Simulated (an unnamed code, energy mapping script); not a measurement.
# EuO: J from the energies of magnetic orders, part 2 of 2

Wanted: the magnetic order of EuO, its couplings and an estimate of its ordering temperature, by PBEsol.

PBEsol; plane waves, collinear spin, no spin–orbit coupling.

So far. Step 11 (Uncompensated ++− start in cell E (6 atoms)): The run ends ferrimagnetic, 28.46 meV a magnetic atom above the parallel order of its cell (energies taken at zero occupation width, not the printed F). Step 12 (Run 11 (parallel; cell F, 8 atoms)): The run ends ferromagnetic. For each magnetic atom its energy differs from the parallel run of the first cell by 0.18 meV, an error that one common reference would have brought in.

In doubt: warnings of the run leave room for a lower electronic state (step 13), so energies may not be the lowest and differences between runs may mislead.

### 13. Compensated +−+− start in cell F (8 atoms)

This order reverses 4 of the 12 neighbours at 3.64 Å, 2 of the 6 neighbours at 5.14 Å and 16 of the 24 neighbours at 6.30 Å, counted for an average magnetic atom.

input.yaml

```yaml
crystal:
  lattice:
    - [0.0, 2.57195, 2.57195]
    - [0.0, 2.57195, -2.57195]
    - [-10.2878, 0.0, 0.0]
  atoms:
    - { symbol: Eu, position: [0.0, 0.0, 0.0], spin: 7.0 }
    - { symbol: Eu, position: [0.0, 0.0, 0.5], spin: -7.0 }
    - { symbol: Eu, position: [0.5, 0.5, 0.25], spin: 7.0 }
    - { symbol: Eu, position: [0.5, 0.5, 0.75], spin: -7.0 }
    - { symbol: O, position: [0.0, 0.0, 0.75] }
    - { symbol: O, position: [0.0, 0.0, 0.25] }
    - { symbol: O, position: [0.5, 0.5, 0.0] }
    - { symbol: O, position: [0.5, 0.5, 0.5] }
magnetization:
  spin_polarized: true
kpoints:
  mp_grid: { grid: [8, 8, 3] }
hamiltonian:
  xc: pbesol
scf:
  occupations: { method: fermi_dirac, width: 0.05 }
output:
  eigenvalues: true
```

Started as:

```bash
$ dft run input.yaml --threads 8 --pin off --max-ram 61440MiB --backend cuda --events-out ev --progress --plain --runs-dir out --max-vram 78GiB
```

It took 3 s on 1 × NVIDIA GB200 with 8 threads of Arm Neoverse V2, shared host; peak memory 1.2 GiB.

The run ends antiferromagnetic, 21.15 meV a magnetic atom above the parallel order of its cell (energies taken at zero occupation width, not the printed F).

### 14. Mapping onto a Heisenberg model

Each energy difference is a sum of couplings weighted by the pairs that the order reverses. A few near shells are fitted to the differences by least squares. Energies are those extrapolated to zero occupation width, not the free energies F.

The orders that converged (zero: parallel moments in the same cell):

```
                      order  atoms  energy (meV a magnetic atom)  moments (μB)  moments kept as typed  opposed neighbours at 3.64, 5.14, 6.30 Å
         parallel in cell A      4                          0.00          6.60                    yes                                   0, 0, 0
   compensated +− in cell A      4                         46.60          6.55                    yes                                  6, 6, 12
         parallel in cell B      4                          0.00          6.60                    yes                                   0, 0, 0
   compensated +− in cell B      4                         39.89          6.54                    yes                                  8, 0, 16
         parallel in cell C      6                          0.00          6.60                    yes                                   0, 0, 0
uncompensated ++− in cell C      6                         28.41  6.54 to 6.57                    yes                            5.33, 1.33, 16
         parallel in cell D      6                          0.00          6.60                    yes                                   0, 0, 0
uncompensated ++− in cell D      6                         44.01  6.52 to 6.56                    yes                             6.67, 2.67, 8
         parallel in cell E      6                          0.00          6.61                    yes                                   0, 0, 0
uncompensated ++− in cell E      6                         28.46  6.54 to 6.57                    yes                                  4, 4, 12
         parallel in cell F      8                          0.00          6.60                    yes                                   0, 0, 0
 compensated +−+− in cell F      8                         21.15          6.56                    yes                                  4, 2, 16
```

Couplings from the energies, with E = −Σ J e·e over ordered pairs:

```
 pair  distance (Å)  neighbours  J (meV)
Eu–Eu          3.64          12     3.13
Eu–Eu          5.14           6     1.39
Eu–Eu          6.30          24   -0.269
Eu–Eu          7.28          12   0.0113
Eu–Eu          8.13          24  -0.0493
```

Adding the shell at 8.91 Å gives 3.1, 1.6, -0.21, 0.028, -0.095 and -0.14 meV and a mean-field temperature of 299 K, an exact solve that tests nothing.

The script's first fit left out a shell that the energies need; these couplings, and the temperatures drawn from them, were computed anew from the same energies.

In mean field these couplings order at 298 K, at q = 0 (the pattern repeats with the chemical cell).

### 15. Ordering temperature by Monte Carlo

Mean field ignores fluctuations and overstates the ordering temperature, so the model is also sampled. The heat capacity peaks where order sets in.

Classical unit spins with these couplings on 8×8×4 copies of a cell that holds the lowest order (512 spins), heat-bath sweeps, cooled from random directions, 300 sweeps to settle and 900 measured at each temperature.

```
T (K)  order along the lowest pattern  net moment  heat capacity (k_B a spin)
 35.7                            0.95        0.95                        1.21
 66.4                            0.90        0.90                        1.19
 97.1                            0.84        0.84                        1.09
  128                            0.78        0.78                        1.43
  158                            0.70        0.70                        1.55
  189                            0.60        0.60                        1.82
  205                            0.53        0.53                        1.98
  220                            0.43        0.43                        2.10
  235                            0.30        0.30                        1.71
  266                            0.16        0.16                        0.76
  297                            0.11        0.11                        0.40
  327                            0.09        0.09                        0.30
```

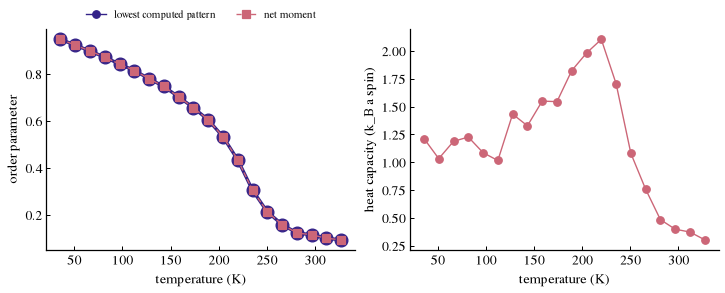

Order parameter and heat capacity against temperature.

The smoothed heat capacity peaks at 212 K.

### 16. Against another level

The first set of orders, under PBEsol+U (6 eV), took 36 s of wall time summed over its finished orders (seed run apart), these 34 s.

The two sets resolve different shells, so couplings and temperatures are not set side by side. The lowest order is parallel here and parallel in the first set.

### 17. What came out

| Property | Result |
| --- | --- |
| lowest order tried | parallel |
| largest fitted value, Eu–Eu at 3.64 Å | 3.13 meV |
| ordering temperature, mean field | 298 K |
| heat-capacity peak, Monte Carlo | 212 K |

What this shows: Of the orders tried, EuO prefers parallel moments under PBEsol, and the heat capacity of the fitted model peaks near 212 K (Monte Carlo, classical spins). The largest fitted coupling is the Eu–Eu pair at 3.64 Å, ferromagnetic at 3.1 meV, across a ligand at about 90°. The orders also reverse pairs at 8.91 Å, which are not fitted, so the fitted values hold their part too. With 6 differences for 5 couplings the fit misses by 0.28 meV at most, a small part of the spread. In the fitted orders moments change by up to 1.2 % against the parallel run of the same cell, so their size stays put. Every order is gapless on its mesh at this level. In a metal exchange reaches farther, and a short model of fixed moments is less apt; where the compound is in fact an insulator, these couplings come from a wrongly metallic state. Monte Carlo puts the peak at 0.71 of the mean-field temperature, since mean field leaves out fluctuations. In tests on simple cubic and body-centred models such peaks lay 5 to 6 % under the bulk value.

Calculation against experiment:

| quantity | measured | PBEsol, Monte Carlo |
| --- | --- | --- |
| ordering temperature (spin model) (K) | 69 | 212 (+207.7 %) |

Measured values from arxiv:1611.07465 (2016).

Verdict: The ordering temperature is off by +207.7 %. No cell relaxation is part of this session.

[Logs and program files are shortened in this print: banners, set-up blocks, solver, clock and traceback lines can be left out without a mark of their own.]

[Logs are printed without paths, hosts, clocks, repeated set-up lines and the standing remarks that a program may print on its own settings, such as how far it seeks lower states.]

[Hosts, paths, dates, database ids (printed as entryN), source tags and the programs' standing remarks are cut or masked in the printed files.]

[Where a cell is said to come from a database of computed structures, the database is the Materials Project.]
